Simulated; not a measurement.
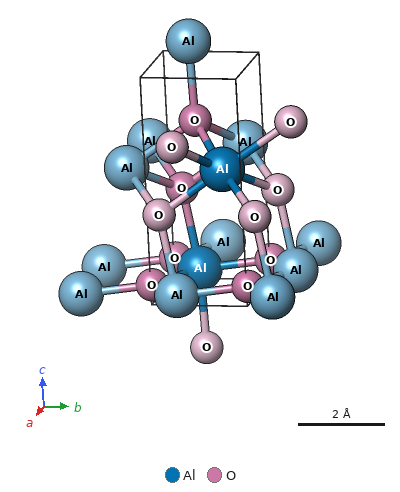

Figure 1. The structure as given in the input (ball-and-stick view of the cell of the calculation, set on other vectors, seen slightly off an axis; neighbours outside the cell are drawn fainter). Near neighbours in the crystal (not all of them lie inside the picture): Al has 6 O at 1.89 to 2.05 Å; Al has 5 O at 1.72 to 1.95 Å; O has 3 Al at 1.72 to 1.73 Å; O has 4 Al at 1.89 to 2.05 Å.

**Single-point calculation of Al$_{2}$O$_{3}$**

Al$_{2}$O$_{3}$ (P1, 5 atoms in the cell), computed with DFT LDA, scalar-relativistic, plane waves, PAW, no spin polarisation.

The structure derives from a Materials Project entry. Figures and captions count atoms from 1; the log counts them from 0 in places.

The input:
```yaml
crystal:
  lattice:
    - [1.4941662792, 0.8626573035, 5.717701094]
    - [-1.4941662792, 0.8626573035, 5.717701094]
    - [0.0, -1.725314607, 5.717701094]
  atoms:
    - { symbol: Al, position: [0.7624652897, 0.8099852545, 0.8486021078] }
    - { symbol: Al, position: [0.3468232831, 0.3039822966, 0.2691677909] }
    - { symbol: O, position: [1.0095581206, 0.9693454623, 0.9366668537] }
    - { symbol: O, position: [0.405326816, 0.4187333983, 0.4296281879] }
    - { symbol: O, position: [0.1758367743, 0.1947519801, 0.210123324] }
basis:
  ecutwfc: 520.0
kpoints:
  mp_grid: { grid: [9, 9, 9] }
hamiltonian:
  xc: lda
scf:
  occupations: { method: gaussian, width: 0.05 }
output:
  forces: true
  stress: true
  eigenvalues: true
  write_density: true
  write_potential: true
  elf: true
  volumetric_format: npy
```

Run on 1 thread of Intel Xeon (Granite Rapids), 32 GiB of memory available, shared host.

Command:
```bash
dft run input.yaml --threads 1 --pin off --max-ram 2048MiB --backend cpu --events-out ev --progress --plain --runs-dir out
```

What the program printed:
```
basis.fft_grid_basis auto: the FFT boxes are laid along the combinations [[1, -1, 0], [0, 1, 0], [0, -1, 1]] of the cell's own vectors, 2.988, 5.972 and 2.988 Å long. The dense box has 24×45×24 points. Along the cell's own vectors, as sized, it would have 45×45×45, 3.52 times as many. basis.fft_grid_basis: typed keeps the cell's own vectors: state it where this run's energies or levels are differenced outside the engine with another run's, or held beside a run that keeps those vectors. Those combinations have planes normal to reciprocal vector 3, as the cell's own vectors have. Each planar average written beside output.write_density, output.write_potential has a row for each plane of the box: 24. The volumetric files lie along those combinations, not along the cell's own vectors: a cube or XSF file states them, and fields.json those of NumPy files.
Engine: dft, x86_64-unknown-linux-gnu
Pseudopotentials: kind: paw
Pseudopotential: Al, paw, valence charge 3, recommended cutoff 420 eV (normal), Al.paw
Pseudopotential: O, paw, valence charge 6, recommended cutoff 420 eV (normal), O.paw
Functional definition: SPW92
  exchange = slater_x
  correlation = pw_c
Crystal: 5 atoms, lattice volume = 44.219 Å³
Basis set: ecut = 520 eV, 1221 PW (Γ), FFT grids on a1−a2, a2, −a2+a3
Bands: 17, of which v1, the nominal top of the filled ones, is band 12 counted from 1 (11 counted from 0)
Symmetry: 1 space group operations
Space group: P1 (ITA 1), of the structure as read, at distance tolerance 3.5e-5 Å
k-points: 365 of 729 (time reversal used)
Non-local potential: Al, projectors of the file, l = 0: 2, l = 1: 2, l = 2: 1
Non-local potential: O, projectors of the file, l = 0: 2, l = 1: 2, l = 2: 1
PAW form: soft (Blöchl's): semilocal exchange-correlation on the pseudo side does not see the compensation charge
PAW frozen core: Al, regenerated for the run's functional, and the local potential with it (the file was generated under x = pbe(κ = 0.804, μ = 0.2195149727645171), c = pbe(β = 0.06672455060314922))
PAW frozen core: O, regenerated for the run's functional, and the local potential with it (the file was generated under x = pbe(κ = 0.804, μ = 0.2195149727645171), c = pbe(β = 0.06672455060314922))
PAW one-centre angular grid: Al, 110 points (default); XC on 64 Gauss nodes
PAW one-centre angular grid: O, 110 points (default); XC on 64 Gauss nodes
Initial density: superposition of atomic densities (neutral atoms: chi_scale 0, normalization atom), corrected by the library's trained network
Initial wavefunctions: pseudopotential atomic-orbital guess
Functional: x = slater, c = lda
SCF iter   1: F=—  HF=-2699.299839 eV  |F-HF|=—  |Δ(HF+E_count)|=         —  Δρ=1.51e-2  dr2=9.05e-2  ethr=1.77e-3  ⟨swp⟩=5.9  Hψ=35949  notcnv=0
preconditioner: auto → none  [insulator: Δε(μ)=4.138 eV  Ē_g=16.536 eV  σ=0.050 eV  W_gap=1.00  n_scr=10 (ndim 8)  ℏωp=27.4 eV  f_vac=0.000  D(μ)=0.00/eV (n_scr^D=0)  ε∞_Penn≈3.7]
SCF iter   2: F=—  HF=-2699.273297 eV  |F-HF|=—  |Δ(HF+E_count)|=   2.65e-2  Δρ=3.32e-3  dr2=2.92e-3  ethr=3.77e-4  ⟨swp⟩=3.0  Hψ=14133  notcnv=0  defer=365
SCF iter   3: F=—  HF=-2699.272243 eV  |F-HF|=—  |Δ(HF+E_count)|=   1.05e-3  Δρ=1.19e-3  dr2=2.86e-4  ethr=1.22e-5  ⟨swp⟩=2.0  Hψ=9115  notcnv=0  defer=365
SCF iter   4: F=—  HF=-2699.272123 eV  |F-HF|=—  |Δ(HF+E_count)|=   1.20e-4  Δρ=6.94e-5  dr2=1.95e-6  ethr=1.19e-6  ⟨swp⟩=2.0  Hψ=9203  notcnv=0  defer=365
SCF iter   5: F=—  HF=-2699.272122 eV  |F-HF|=—  |Δ(HF+E_count)|=   4.69e-7  Δρ=1.69e-5  dr2=5.59e-8  ethr=8.11e-9  ⟨swp⟩=2.0  Hψ=8895  notcnv=0  defer=365
SCF iter   6: F=-2699.272122 eV  HF=-2699.272122 eV  |F-HF|=4.80e-9  |Δ(HF+E_count)|=   7.02e-9  Δρ=5.13e-6  dr2=6.61e-9  ethr=2.33e-10  ⟨swp⟩=9.2  Hψ=44611  notcnv=0
SCF 1 converged in 6 iterations: F = -2699.272122 eV  dr2 = 6.61e-9
  greatest PAW one-centre occupation: 0.861 electrons in one spin orbital (limit 2), on the O atom at site 2 (counted from 0), in its partial waves of l = 0
SCF converged after 6 iterations
Free energy (F): -2699.272122 eV
Harris-Foulkes:  -2699.272122 eV  (|F-HF|=4.80e-9)
Internal energy: -2699.272122 eV  (E = F + TS)
E sigma→0 (E₀):  -2699.272122 eV
Fermi energy:    9.912230 eV
--- Per-component energies (eV) ---
  E_band       = 17.130489
  E_kinetic    = 587.334964
  E_local      = -1025.785309  (includes V_loc(G=0)·N_el)
  E_nonlocal   = 170.815220
  E_hartree    = 375.667693
  E_xc         = -301.423653
  E_vxc        = -345.152681  (∫ρ·V_xc dr)
  E_paw        = -1330.726521  (= ΣΔE_a)
  E_vpaw       = -121.419159  (= ΣTr[D̂ρ^β])
  E_aug_tail   = 0.002391  (compensation charges beyond the density's cutoff)
  E_ewald      = -1175.559104
  E_core_change = 0.402198  (= ΣΔE_core)
  E_smearing   = -0.000000  (= −TS)
  E_closure    = 0.000000  (closes the sum)
  Σ components = -2699.272122   (vs F -2699.272122, Δ=0.00e0)
--- Forces (eV/Å), atoms counted from 1 ---
  atom   1  Al     0.36653923     0.58217619    -0.00185097
  atom   2  Al    -0.34757064    -0.50691612     0.01803246
  atom   3  O     -0.10899659    -0.31331951     0.01308842
  atom   4  O      0.09527847     0.07125956    -0.06328504
  atom   5  O     -0.00525190     0.16679797     0.03400626
  max |Σ_I F_I| component: 8.89e-6 eV/Å
--- Stress (GPa, compression-positive) ---
       -1.838969      -1.440377      -0.946034
       -1.440377       2.470948      -0.344705
       -0.946034      -0.344706       1.150658
  P = ⅓ Tr σ = 0.5942 GPa (5.942 kbar)
--- Band table (eV; the first three rows and the last of 365) ---
  k-point 0: bands = ["-11.9868", "-10.1386", "-8.9783", "2.6302", "3.1761", "3.7914", "3.8129", "5.7052", "5.7518", "6.6826", "6.7098", "7.7652", "12.0592", "15.3250", "15.5340", "19.9398", "20.2284"]
  k-point 1: bands = ["-11.8496", "-10.0687", "-8.9208", "2.2653", "3.0520", "3.6994", "3.8833", "5.5206", "5.5824", "6.2461", "6.6958", "7.5769", "12.7043", "15.6693", "15.8839", "19.5230", "20.4107"]
  k-point 2: bands = ["-11.4700", "-9.8801", "-8.7964", "1.5037", "2.6282", "3.4970", "3.7873", "4.8067", "5.2464", "5.9573", "6.6674", "7.1408", "13.8322", "15.8993", "16.8570", "18.9393", "19.8927"]
  k-point 364: bands = ["-10.6233", "-9.3307", "-8.7790", "0.2197", "1.9032", "2.5941", "3.2059", "4.1926", "4.7777", "5.5765", "6.5532", "6.9299", "14.6895", "15.7681", "17.2492", "18.7771", "19.9234"]
```

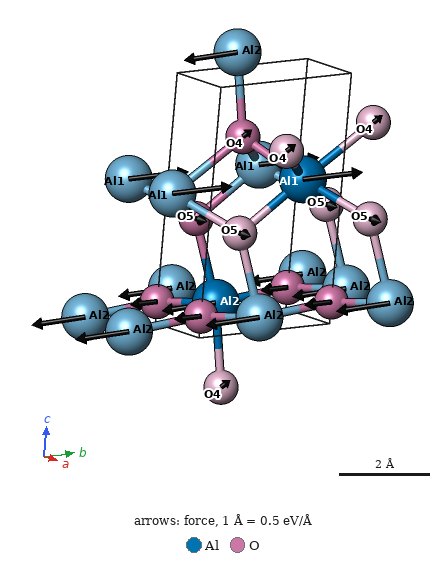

Figure 2. Forces on the atoms as black arrows (ball-and-stick view of the cell of the calculation, set on other vectors, seen slightly off an axis; neighbours outside the cell are drawn fainter; atoms are numbered from 1 in the order of the input). The largest act on Al1 (0.69 eV/Å); Al2 (0.61 eV/Å); O3 (0.33 eV/Å). The geometry is not a stationary point of this energy.

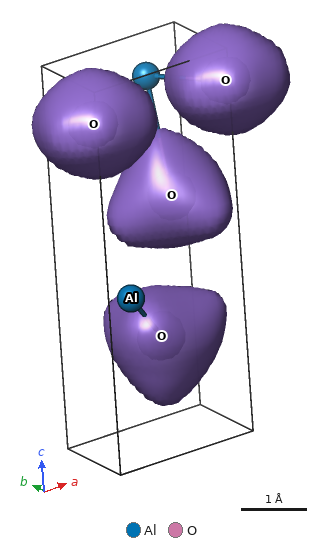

Figure 3. Isosurface of the ELF at 0.7 (purple), seen slightly off an axis. Only the valence region is drawn (cores and ρ < 0.01 e/Å³ removed). Sticks mark near contacts. The outline is the cell set on symmetry axes. Profiles from the grid: Al–O (1.72 Å): the ELF is about 0.80 at the midpoint. Al–O (1.89 Å): the ELF is about 0.80 at the midpoint. The fields are those of the smooth PAW valence density.

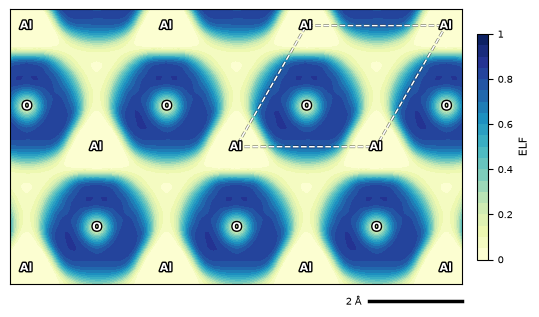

Figure 4. ELF on the (001) plane of the conventional cell. The plane passes through Al and O nuclei. Al–O (1.72 Å): the ELF is about 0.80 at the midpoint.

Key numbers:

- outcome: converged
- space group (tolerance 0.01 Å): P1 (1)
- electrons treated: 24
- free energy: −2699.2721 eV
- Fermi energy: 9.912 eV
- gap on the k-point mesh: 4.29 eV
- pressure: 0.59 GPa
- largest force (length of the vector): 0.688 eV/Å
- wall time: 23 s
- peak memory: 0.68 GiB
